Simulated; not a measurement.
# Zr_Be (+1) in a 72-atom cell of BeH2 (Ibam), part 2 of 2

Wanted: the geometry of Zr_Be at charge +1 in BeH2 (Ibam), and the states that it brings. We take a cell of 72 host atoms with 1 Be taken out and 1 Zr put in.

Plane-wave PAW DFT, PBEsol; relaxation and single points of a defect supercell at fixed charge in a uniform background.

So far: Starting point; Geometry, PBEsol.

### 2. Geometry, PBEsol (continued)

Level of this step: plane-wave PAW DFT, PBEsol; relaxation of all atoms of a defect supercell at fixed charge in a uniform background; PAW set soft_1.

Relaxation path:

```
step  energy less that of the first step (eV)  largest force component (eV/Å)
   1                                   0.0000                          8.8443
   2                                  -6.6294                          3.4968
   3                                  -9.7686                          0.9552
   4                                 -10.6406                          0.1746
   5                                 -10.8312                          0.2203
   6                                 -10.9073                          0.3568
   7                                 -10.9677                          0.2036
   8                                 -11.0054                          0.1589
   9                                 -11.0050                          0.1250
  10                                 -11.0170                          0.0083
```

Relaxation step 9 was tried and not accepted.

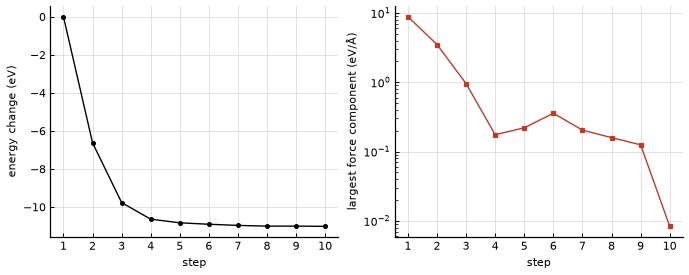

Energy and largest force along the relaxation.

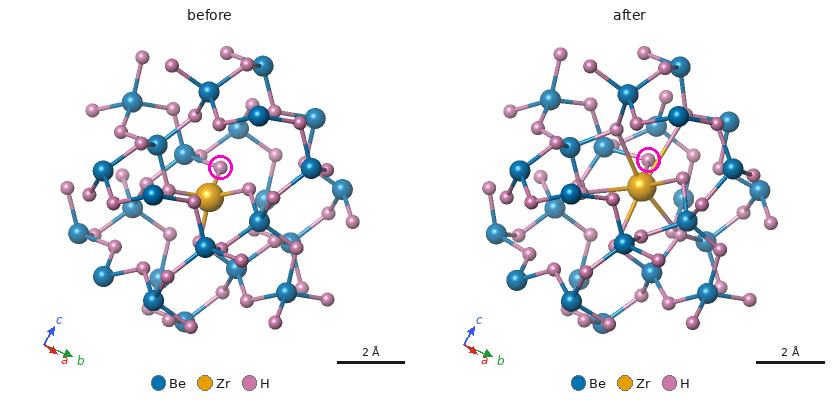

Before and after: the atoms that start within 5 Å of the centre. H28, which moves most, is ringed if it is among them.

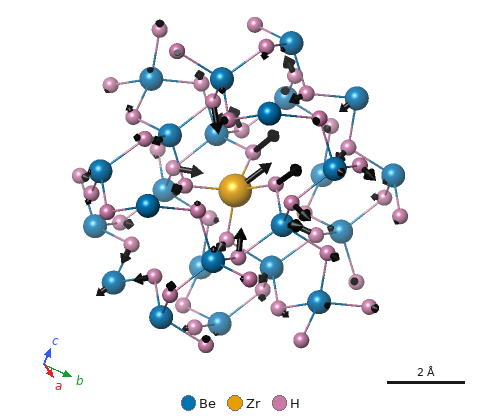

Displacements in the relaxation from the typed sites near the centre, exaggerated, the mean shift taken out; the longest in the cell stands for 0.79 Å.

The atoms that moved most (Å, from the sites as typed, ahead of the random displacement, the mean shift of all atoms taken out):

```csv
atom,dx,dy,dz,length
H28,0.454,-0.626,-0.174,0.793
H37,0.446,0.627,0.173,0.789
Zr5,0.517,-0.002,-0.001,0.517
H47,0.066,-0.206,-0.408,0.462
H50,0.063,0.207,0.402,0.457
H53,-0.201,0.025,-0.393,0.442
H44,-0.201,-0.026,0.391,0.440
H49,0.266,-0.011,0.291,0.394
```

The largest force component ends at 0.0083 eV/Å, within the tolerance of 0.02 eV/Å. The energy fell by 11.02 eV, counted from the randomly displaced start.

Neighbours of Zr5 at the end:

```csv
atom,distance (Å)
H28,1.896
H37,1.896
H33,1.940
H65,1.940
H53,2.167
H44,2.168
H67,2.521
H35,2.521
H49,2.555
H46,2.568
```

### 3. Levels and charges at this geometry

This run also reports how far each state near the gap is spread, and the spin density at the nuclei.

Input file qp1_M1.point/input.yaml:

```yaml
crystal:
  checkpoint: "../qp1_M1.relax.run"
  host: checkpoint
total_charge: 1
basis:
  ecutwfc: 420
  xc_grid: 2
hamiltonian:
  xc: pbesol
  pseudopotentials: { kind: paw, paw: { folder: soft_1 }, xc_functional: pbe }
kpoints:
  mp_grid: { grid: [1, 1, 1] }
magnetization:
  spin_polarized: true
  initial_magnetization: 1
  spin_locking: { lock_magnetization: hard }
scf:
  occupations: { method: fixed }
  max_iter: 80
output:
  forces: true
  eigenvalues: true
  charged_corrections:
    epsilon: [3.63, 3.74, 3.59]
    static_epsilon: [4.37, 5.16, 5.26]
    defect_position: [0.125, 0.625, 0.875]
  eigenstates: { localisation: true }
  populations: true
  efg: {}
checkpoint:
  read: "../qp1_M1.relax.run"
  write: "../qp1_M1.point.run"
  compress: false
  write_wavefunctions: false
  write_every: 100000
```

Started as:

```console
$ dft run input.yaml --threads 4 --pin off --max-ram 15073MiB --backend cpu --events-out ev --progress --plain --runs-dir out
```

Numbers of over 12 decimals in the logs are rounded to 6 here.

The program printed:

```text
[...]
crystal.checkpoint: the structure is that of <dir>, a `relax` run, at its step 10: its result, under pbesol at a charge of 1 e; 72 atoms read, 0 with a starting moment; crystal.structure_sha256 for this input is
Zr: output.efg is read without spin–orbit coupling, which moves field gradients at and beside such atoms by some per cent and up to a factor of two; PAW files take it under magnetization.noncollinear and magnetization.spin_orbit
[...]
Crystal: 72 atoms, lattice volume = 527.078 Å³
Basis set: ecut = 420 eV, 10297 PW (Γ), exchange–correlation on 160×120×144 points (8 copies of the dense FFT grid, shifted against one another)
Bands: 125, of which v1, the nominal top of the filled ones, is band 53 counted from 1 (52 counted from 0)
Symmetry: 1 space group operations
[...]
k-points: 1
[...]
Stability of the state it starts from, as read at its close in the collinear treatment: not read negative (Ritz values of 1 − χ₀K, real part plus size of imaginary part, from 1.0 to 1.2, by its mixing steps under no symmetry); [...]
Starting moments: Σ|m| = 1 μB on 72 of 72 sites; this step starts from the density that it was given
[...]
SCF iter   1: F=—  HF=-6960.764738 eV  |F-HF|=—  |Δ(HF+E_count)|=         —  Δρ=3.85e-7 (↑3.85e-7 ↓3.46e-7)  dr2=3.43e-9  dr2_m=5.84e-11  M=1.000 μB ∫|m|=1.138 μB  β_m=0.30  ethr=1.03e-11  ⟨swp⟩=4.0  Hψ=526  notcnv=0
[...]
SCF iter   2: F=-6960.764738 eV  HF=-6960.764738 eV  |F-HF|=1.62e-9  |Δ(HF+E_count)|=  9.99e-10  Δρ=2.76e-7 (↑2.76e-7 ↓2.52e-7)  dr2=1.79e-9  dr2_m=3.20e-11  M=1.000 μB ∫|m|=1.138 μB  ethr=3.26e-12  ⟨swp⟩=2.0  Hψ=332  notcnv=0
SCF 1 converged in 2 iterations: F = -6960.764738 eV  dr2 = 1.79e-9
[...]
SCF converged after 2 iterations
[...]
Magnetization: 1.0000 μB (53.0000 up, 52.0000 down)
Absolute magnetization: 1.1393 μB (∫|ρ↑−ρ↓|, with the PAW one-centre terms)
[...]
Per-site moments (μB) at R_I (Å): [(0.000261216, 0.588793), (0.000575164, 0.590713), (0.000259977, 0.588723), [... 69 left out ...]
Free energy (F): -6960.764738 eV
[...]
Internal energy: -6960.764738 eV  (E = F + TS)
E sigma→0 (E₀):  -6960.764738 eV
Fermi energy:    2.167607 (↑ 2.167607, ↓ 0.050926) eV
[...]
--- Forces (eV/Å), atoms counted from 1 ---
  atom   1  Be     0.00023423     0.00292077     0.00120874
  atom   2  Be    -0.00100462     0.00142120    -0.00496072
  [... 2 atoms left out ...]
  atom   5  Zr    -0.00339122    -0.00212842     0.00262839
  [... 15 atoms left out ...]
  atom  21  Be     0.00583709    -0.00387965    -0.00389914
  [... 6 atoms left out ...]
  atom  28  H      0.00030939     0.00248092     0.00206322
  [... 4 atoms left out ...]
  atom  33  H     -0.00715789     0.00349568     0.00114331
  [... 3 atoms left out ...]
  atom  37  H      0.00038179    -0.00393390    -0.00420817
  [... 6 atoms left out ...]
  atom  44  H      0.00365564    -0.00074718    -0.00121464
  [... 1 atom left out ...]
  atom  46  H     -0.00083827    -0.00278701    -0.00015290
  [... 2 atoms left out ...]
  atom  49  H     -0.00132117     0.00144577    -0.00374481
  [... 3 atoms left out ...]
  atom  53  H      0.00440794     0.00047098     0.00175990
  [... 11 atoms left out ...]
  atom  65  H     -0.00544407    -0.00242862    -0.00004365
  [... 7 atoms left out ...]
  max |Σ_I F_I| component: 1.93e-5 eV/Å
--- PAW observables at the nuclei: V_zz in 10²¹ V/m², potentials from the cell's mean, atoms counted from 1 ---
  [... 8 lines on atoms farther from the defect left out ...]
  atom   5  Zr V_zz =    -8.790524   η = 0.6420   by run symmetry: allowed
            electrostatic potential = -5914.634368 V   contact ρ = 507894.550663 e/Å³   contact ρ_s (e/Å³): all electrons -0.666044, valence -0.230244
  [... 30 lines on atoms farther from the defect left out ...]
  atom  21  Be V_zz =    +0.509022   η = 0.1939   by run symmetry: allowed
[...]
atom  28  H  V_zz =    +0.891609   η = 0.7663   by run symmetry: allowed
[...]
atom  33  H  V_zz =    +0.795919   η = 0.7688   by run symmetry: allowed
[...]
atom  37  H  V_zz =    +0.896488   η = 0.7581   by run symmetry: allowed
[...]
atom  44  H  V_zz =    -0.844482   η = 0.7344   by run symmetry: allowed
[...]
atom  46  H  V_zz =    +0.938010   η = 0.6713   by run symmetry: allowed
[...]
atom  49  H  V_zz =    +0.928829   η = 0.6812   by run symmetry: allowed
[...]
atom  53  H  V_zz =    -0.844006   η = 0.7315   by run symmetry: allowed
[...]
atom  65  H  V_zz =    +0.796350   η = 0.7682   by run symmetry: allowed
[...]
F Makov-Payne    = n/a  (the rows are of the electrons' constant alone; dft place-levels tells what screens the charge)
[...]
--- Band table (eV) ---
[...]
--- Löwdin populations: 72 sites ---
  site symbol       q [e]    m [muB]
     0     Be      0.5762     0.0016
     1     Be      0.5711     0.0005
  [... 2 atoms left out ...]
     4     Zr     11.5583     0.9011
  [... 15 atoms left out ...]
    20     Be      0.5571     0.0011
  [... 6 atoms left out ...]
    27      H      1.3760    -0.0093
  [... 4 atoms left out ...]
    32      H      1.3417    -0.0109
  [... 3 atoms left out ...]
    36      H      1.3769    -0.0094
  [... 6 atoms left out ...]
    43      H      1.4990    -0.0050
  [... 1 atom left out ...]
    45      H      1.5188    -0.0027
  [... 2 atoms left out ...]
    48      H      1.5175    -0.0028
  [... 3 atoms left out ...]
    52      H      1.4988    -0.0050
  [... 11 atoms left out ...]
    64      H      1.3418    -0.0109
  [... 7 atoms left out ...]
  spilling = 0.054988 (of n_electrons = 105.000000)
```

The job ended after 7.9 s (4 threads of Arm Neoverse V1, shared host; peak memory 0.85 GiB; 28 s of CPU time).

From eigenstates.tsv, first k-point; energies on the run's zero. The participation number counts the atoms that a state is spread over, of 72; bands count from 0.

```
spin  band  energy (eV)  occupation  participation  largest share on  share
down    46       -0.930        1.00           38.3               H65   0.06
down    47       -0.825        1.00           27.8               H61   0.07
down    48       -0.793        1.00           43.0               H59   0.05
down    49       -0.623        1.00           19.6               H37   0.11
down    50       -0.565        1.00           42.0               H63   0.05
down    51        0.051        1.00           17.2               H25   0.13
down    52        3.044        0.00            6.7               Zr5   0.36
down    53        3.729        0.00            7.4               Zr5   0.34
down    54        3.846        0.00            9.2               Zr5   0.30
down    55        4.185        0.00           13.2               Zr5   0.24
down    56        4.619        0.00           22.6               Zr5   0.17
  up    47       -0.833        1.00           26.7               H61   0.08
  up    48       -0.812        1.00           42.2               H59   0.06
  up    49       -0.648        1.00           20.8               H28   0.09
  up    50       -0.583        1.00           41.6               H63   0.05
  up    51        0.015        1.00           17.5               H25   0.14
  up    52        2.168        1.00            5.0               Zr5   0.43
  up    53        3.520        0.00            7.1               Zr5   0.35
  up    54        3.627        0.00            8.6               Zr5   0.31
  up    55        4.040        0.00           12.0               Zr5   0.25
  up    56        4.514        0.00           17.3               Zr5   0.21
  up    57        4.825        0.00           57.5               Zr5   0.03
```

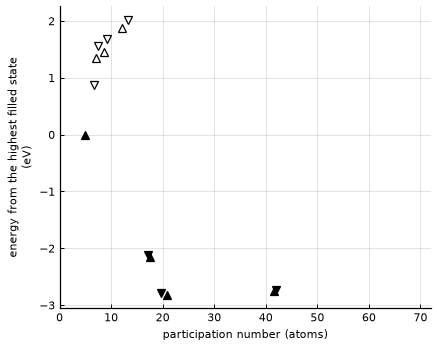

States next to the filling edge at the first k-point: energy against spread. Filled marks are occupied, open marks empty; triangles up and down are the spins.

Under PBEsol at the zone centre alone, the highest filled state is spin up, spread over 5 of 72 atoms, and the lowest empty one, 0.88 eV above it, is spin down, spread over 7 of 72 atoms.

Valence electrons by atom (Löwdin), nearest atoms first, with the excess over far atoms of the same element, which can also hold differences between inequivalent host sites (the log counts sites from 0):

```
atom  distance from the centre (Å)  electrons  excess
 Zr5                          0.52     11.558       -
 H33                          1.52      1.342  -0.241
 H65                          1.52      1.342  -0.241
 H37                          2.18      1.377  -0.206
 H28                          2.20      1.376  -0.207
 H53                          2.29      1.499  -0.084
 H44                          2.29      1.499  -0.084
 H46                          2.36      1.519  -0.064
```

The largest moments in the atoms' spheres: Zr5 0.21, H32 0.01, H62 0.01, H58 0.00, H69 0.00, H65 0.00 μB.

Isotropic hyperfine couplings from the contact spin densities (Fermi contact term with core polarisation, no dipolar part), the largest:

```csv
atom,isotope,distance from the centre (Å),contact spin density (e/Å³),A (MHz)
Zr5,91Zr,0.52,-0.666,41.2
H32,1H,3.47,0.0378,25.0
H62,1H,3.46,0.0373,24.7
H37,1H,2.18,-0.0270,-17.9
H28,1H,2.20,-0.0269,-17.8
H33,1H,1.52,-0.0267,-17.7
H65,1H,1.52,-0.0267,-17.7
H58,1H,3.38,0.0256,17.0
H69,1H,3.39,0.0256,16.9
H53,1H,2.29,-0.0200,-13.2
```

### 4. Single point

qp1_M1.s4/input.yaml, as its differences from qp1_M1.point/input.yaml of step 3:

```diff
@@ -19,2 +19,3 @@
   max_iter: 80
+  eigensolver: { kind: davidson }
 output:
@@ -26,8 +27,4 @@
     defect_position: [0.125, 0.625, 0.875]
-  eigenstates: { localisation: true }
-  populations: true
-  efg: {}
 checkpoint:
-  read: "../qp1_M1.relax.run"
-  write: "../qp1_M1.point.run"
+  write: "../qp1_M1.s4.run"
   compress: false
```

The program printed:

```text
[...]
davidson cushion auto → on  (no smearing: the cushion is to keep the highest requested band from converging to the state above it; pin scf.eigensolver.cushion to override)
Crystal: 72 atoms, lattice volume = 527.078 Å³
Basis set: ecut = 420 eV, 10297 PW (Γ), exchange–correlation on 160×120×144 points (8 copies of the dense FFT grid, shifted against one another)
Bands: 125, of which v1, the nominal top of the filled ones, is band 53 counted from 1 (52 counted from 0)
Symmetry: 1 space group operations
[...]
k-points: 1
[...]
Starting moments: Σ|m| = 1 μB on 1 of 72 sites
[...]
iter 1 solved again at ethr=3.42e-2 eV; its pass at ethr=1.00e-1 eV (dr2=3.59e1 eV) is discarded
[...]
atom   1  Be     0.00023403     0.00291719     0.00120894
  atom   2  Be    -0.00100867     0.00142176    -0.00495880
  [... 2 atoms left out ...]
  atom   5  Zr    -0.00329532    -0.00212790     0.00262524
  [... 15 atoms left out ...]
  atom  21  Be     0.00582793    -0.00388259    -0.00389574
  [... 6 atoms left out ...]
  atom  28  H      0.00032577     0.00245699     0.00203425
  [... 4 atoms left out ...]
  atom  33  H     -0.00718617     0.00347746     0.00117404
  [... 3 atoms left out ...]
  atom  37  H      0.00039912    -0.00390978    -0.00418125
  [... 6 atoms left out ...]
  atom  44  H      0.00366295    -0.00072935    -0.00122543
  [... 1 atom left out ...]
  atom  46  H     -0.00082136    -0.00278977    -0.00014353
  [... 2 atoms left out ...]
  atom  49  H     -0.00130250     0.00144913    -0.00375504
  [... 3 atoms left out ...]
  atom  53  H      0.00441558     0.00045257     0.00176962
  [... 11 atoms left out ...]
  atom  65  H     -0.00547032    -0.00241007    -0.00007580
  [... 7 atoms left out ...]
  max |Σ_I F_I| component: 2.17e-5 eV/Å
[...]
--- Band table (eV) ---
[...]
[key lines of the parts left out:]
SCF converged after 9 iterations
Magnetization: 1.0000 μB (53.0000 up, 52.0000 down)
Free energy (F): -6960.764738 eV
Fermi energy:    2.167637 (↑ 2.167637, ↓ 0.050924) eV
```

The job ended after 7.4 s (4 threads; peak memory 0.91 GiB; 27 s of CPU time).

In the SCF lines HF is the Harris–Foulkes energy and dr2 the Hartree energy of the density residual, in eV; the loop may stop once dr2 is under the threshold and the program's other checks hold. Hψ counts applications of the Hamiltonian.

The largest moments in the atoms' spheres: Zr5 0.21, H32 0.01, H62 0.01, H58 0.00, H69 0.00, H65 0.00 μB.

### 5. Single point

qp1_M1.s5/input.yaml, as its differences from qp1_M1.s4/input.yaml of step 4:

```diff
@@ -19,3 +19,3 @@
   max_iter: 80
-  eigensolver: { kind: davidson }
+  mixing: { algorithm: broyden }
 output:
@@ -28,3 +28,3 @@
 checkpoint:
-  write: "../qp1_M1.s4.run"
+  write: "../qp1_M1.s5.run"
   compress: false
```

The program printed:

```text
[...]
Warning: This run holds its total moment fixed (magnetization.spin_locking.lock_magnetization: hard) and mixes its density by anderson or broyden (scf.mixing.algorithm, typed or taken by auto). [...]
[...]
Crystal: 72 atoms, lattice volume = 527.078 Å³
Basis set: ecut = 420 eV, 10297 PW (Γ), exchange–correlation on 160×120×144 points (8 copies of the dense FFT grid, shifted against one another)
Bands: 125, of which v1, the nominal top of the filled ones, is band 53 counted from 1 (52 counted from 0)
Symmetry: 1 space group operations
[...]
k-points: 1
[...]
Starting moments: Σ|m| = 1 μB on 1 of 72 sites
[...]
SCF iter   1: F=—  HF=-6973.095797 eV  |F-HF|=—  |Δ(HF+E_count)|=         —  Δρ=4.49e-2 (↑4.49e-2 ↓4.45e-2)  dr2=3.58e1  dr2_m=2.09e-1  M=1.000 μB ∫|m|=1.077 μB  β_m=1.20  ethr=3.10e-3  ⟨swp⟩=4.5  Hψ=956  notcnv=0  defer=138
[...]
atom   1  Be     0.00023239     0.00291878     0.00121156
  atom   2  Be    -0.00100931     0.00142572    -0.00495980
  [... 2 atoms left out ...]
  atom   5  Zr    -0.00333425    -0.00212753     0.00262470
  [... 15 atoms left out ...]
  atom  21  Be     0.00582679    -0.00388291    -0.00389308
  [... 6 atoms left out ...]
  atom  28  H      0.00031615     0.00248299     0.00206317
  [... 4 atoms left out ...]
  atom  33  H     -0.00717056     0.00349643     0.00114733
  [... 3 atoms left out ...]
  atom  37  H      0.00038954    -0.00393570    -0.00421033
  [... 6 atoms left out ...]
  atom  44  H      0.00366012    -0.00074343    -0.00121514
  [... 1 atom left out ...]
  atom  46  H     -0.00084228    -0.00278225    -0.00014782
  [... 2 atoms left out ...]
  atom  49  H     -0.00132316     0.00144195    -0.00375070
  [... 3 atoms left out ...]
  atom  53  H      0.00441330     0.00046653     0.00175906
  [... 11 atoms left out ...]
  atom  65  H     -0.00545448    -0.00242856    -0.00004978
  [... 7 atoms left out ...]
  max |Σ_I F_I| component: 1.07e-5 eV/Å
[...]
--- Band table (eV) ---
[...]
[key lines of the parts left out:]
SCF converged after 13 iterations
Magnetization: 1.0000 μB (53.0000 up, 52.0000 down)
Free energy (F): -6960.764738 eV
Fermi energy:    2.167616 (↑ 2.167616, ↓ 0.050924) eV
```

The job ended after 7.4 s (4 threads; peak memory 0.86 GiB; 28 s of CPU time).

The largest moments in the atoms' spheres: Zr5 0.21, H32 0.01, H62 0.01, H58 0.00, H69 0.00, H65 0.00 μB.

### 6. A series in threads

qp1_M1.s0/input.yaml, as its differences from qp1_M1.s5/input.yaml of step 5:

```diff
@@ -19,3 +19,2 @@
   max_iter: 80
-  mixing: { algorithm: broyden }
 output:
@@ -28,3 +27,3 @@
 checkpoint:
-  write: "../qp1_M1.s5.run"
+  write: "../qp1_M1.s0.run"
   compress: false
```

Single points on the same structure, on Arm Neoverse V1, shared host:

```
setting  threads  energy less the last (eV)  largest force (eV/Å)  SCF cycles   time  peak memory (GiB)
      1        1                     0.0000                 0.008           9   22 s               0.83
      2        2                     0.0000                 0.008           9   12 s               0.85
      4        4                     0.0000                 0.008           9  6.4 s               0.86
      8        4                     0.0000                 0.008           9  6.2 s               0.85
```

From the caveats of place-levels on the PBEsol run of this state at the zone centre alone, each cut to its opening words:

- charge +1 (1 μB): it parts from the run at its places by a charge that spreads by about 1.3 Å along one vector (1.1 Å or more is wide), by the spins about the atoms, where the [...]
- charge +1 (1 μB): its only k-point is the zone centre, where a defect's energies can be off by tenths of an eV or more
- charge +1 (1 μB): its alignment with the host at atomic sites is doubtful: the mean over the far sites moves by +0.1811 eV from their farther parts to their nearer, more than [...]
- charge +1 (1 μB): flagged: stability check not made

### 7. Outcome

```json
{"charge": "+1", "total moment": "1.00 μB, locked in the input", "energy gained in the first finished relaxation of this state as set up": "11.02 eV, from the randomly displaced start", "largest displacement from the ideal sites": "0.79 Å", "neighbours of Zr5": "H 1.90, H 1.90, H 1.94, H 1.94, H 2.17, H 2.17 Å", "correction by place-levels, image charge and alignment (PBEsol)": "1.05 eV", "move of Zr5 off its site": "0.52 Å", "highest filled state at the first k-point": "spin up, spread over 5 of 72 atoms", "lowest empty state at the first k-point": "0.88 eV above it, spin down, spread over 7 of 72 atoms", "largest contact hyperfine coupling": "41 MHz (91Zr, Zr5)"}
```

What this shows: At charge +1 the cell relaxes by 11.02 eV from its start (a figure that depends in part on that start) in its first finished relaxation; after the last one (PBEsol) atoms stand up to 0.79 Å from the ideal sites; at the first k-point the highest filled state is spread over 5 of 72 atoms and the lowest empty one lies 0.88 eV above it. place-levels (PBEsol) holds charge +1 at 1 μB, and puts (+1/0) at 2.80 eV above the valence top, with a gap of 4.98 eV. The energy fell by 11.017 eV from the randomly displaced start; against the sites as typed, H28 ends farthest off, by 0.79 Å, once the mean shift is taken out. Against a neutral run at the same places, place-levels reads the difference in charge as wide (1.27 Å where it is widest against the cell, wide from 1.13 Å); the carrier so read can be that of either run. What this leaves open: sampling at the zone centre alone can move energies of charged and open-shell states by tenths of an eV or more in cells of this size; the images are only 8.0 Å apart; PBEsol makes the gap too small and tends to spread out bound carriers.

[Logs are printed without paths, hosts, clocks, repeated set-up lines and the standing remarks that a program may print on its own settings, such as how far it seeks lower states.]

[Hosts, paths, dates, database ids (printed as entryN), source tags and the programs' standing remarks are cut or masked in the printed files.]

[A defect's name tells the site on which it was built; relaxed atoms can leave that site.]

[For some hosts the program warned that the k-mesh of the response run may be too coarse for force constants and the static dielectric constant; such warnings are not shown here.]
